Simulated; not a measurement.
## Single-point calculation of SnSiNH4 (charge +1)

SnSiNH4, charge +1, SMILES [NH+]#[Si][SnH3], computed with RKS PBE0-D4/def2-TZVPP.

The geometry is a minimum found at another level. The geometry comes from this level: PBE0-D4/def2-TZVP.

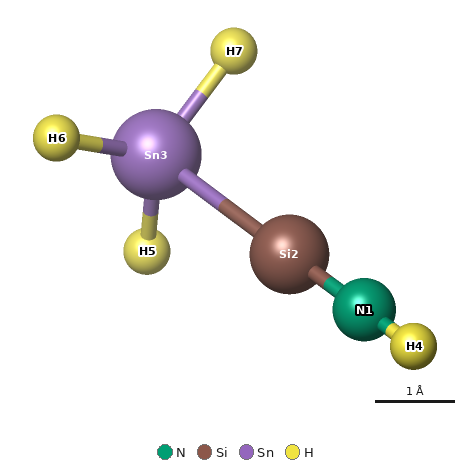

**Figure 1.** The structure (ball-and-stick view, seen at a tilt; atoms are numbered from 1 in the order of the input). Sticks mark near contacts. Bond lengths as drawn: H–N 1.00 Å, H–Sn 1.69 Å, N–Si 1.52 Å and Si–Sn 2.73 Å.

## Input file
```yaml
crystal:
  periodic: [false, false, false]
  atoms:
    - {symbol: N, position_ang: [-1.101794, -2.329288, 0.238300]}
    - {symbol: Si, position_ang: [-0.461018, -0.961820, 0.100793]}
    - {symbol: Sn, position_ang: [0.704759, 1.488229, -0.152675]}
    - {symbol: H, position_ang: [-1.527893, -3.232531, 0.330434]}
    - {symbol: H, position_ang: [0.152885, 1.825589, -1.710203]}
    - {symbol: H, position_ang: [-0.069112, 2.226282, 1.151390]}
    - {symbol: H, position_ang: [2.302162, 0.983551, 0.041962]}
basis:
  gaussian: {orbitals: def2-TZVPP}
total_charge: 1
hamiltonian: {xc: pbe0, dispersion: d4}
output: {orbitals: {seedname: orbitals}}
```

Hardware: 2 threads of Arm Neoverse V2, 95 GiB of memory available, shared host.

Run as:
```bash
dft run in.yaml --threads 2 --pin off --events-out ev --progress --plain --max-ram 4352MiB
```

## Output
```
Functional definition: PBE0
  name "PBE0"
  cite "Adamo & Barone, J. Chem. Phys. 110, 6158 (1999) doi:10.1063/1.478522"
  cite "Perdew, Burke & Ernzerhof, Phys. Rev. Lett. 77, 3865 (1996) doi:10.1103/PhysRevLett.77.3865"
  parent pbe
  parameter a = 0.25
  parameter kappa = 0.804
  parameter beta = 0.06672455060314922
  exchange = (1 - a)*pbe_x(kappa = kappa, mu = beta*pi^2/3) + a*exact_x
  correlation = pbe_c(beta = beta)
1143 factors; their error is unknown
mean field evaluation 1: about -15231.9553 eV, gradient 9.7e1 eV
mean field evaluation 2: about -15110.7730 eV, gradient 1.8e2 eV
mean field evaluation 4: about -15250.8106 eV, gradient 1.2e1 eV
mean field evaluation 8: about -15251.0708 eV, gradient 9.8e-2 eV
mean field evaluation 16: about -15251.1635 eV, gradient 1.8e-5 eV
mean field -15251.16352442 eV, -560.4699219127 hartree, gradient 1.8e-5 eV, S^2 0.000000; 0 other end points of the search recorded, 0 dependent functions left out
reference -15251.16356044 eV, -560.4699232361 hartree; 23, 23 occupied and 156, 156 virtual orbitals, 1143 factors
Total energy: -15251.26822172 eV, -560.4737694675 hartree
```

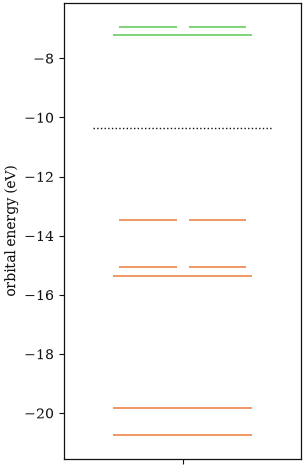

**Figure 2.** Orbital energies near the frontier; the dotted line parts filled from empty levels, and levels within 0.02 eV of each other stand side by side. Highest filled −13.47 eV, lowest empty −7.23 eV, 6.24 eV apart.

## Key numbers

```csv
quantity,value
outcome,converged
total energy,−15251.2682 eV
mean-field energy,−15251.1636 eV
dispersion energy,−0.1047 eV
SCF solution under orbital rotations,stable
HOMO,−13.47 eV
LUMO,−7.23 eV
wall time,2.7 s (CPU time 5 s)
peak memory,0.33 GiB
```
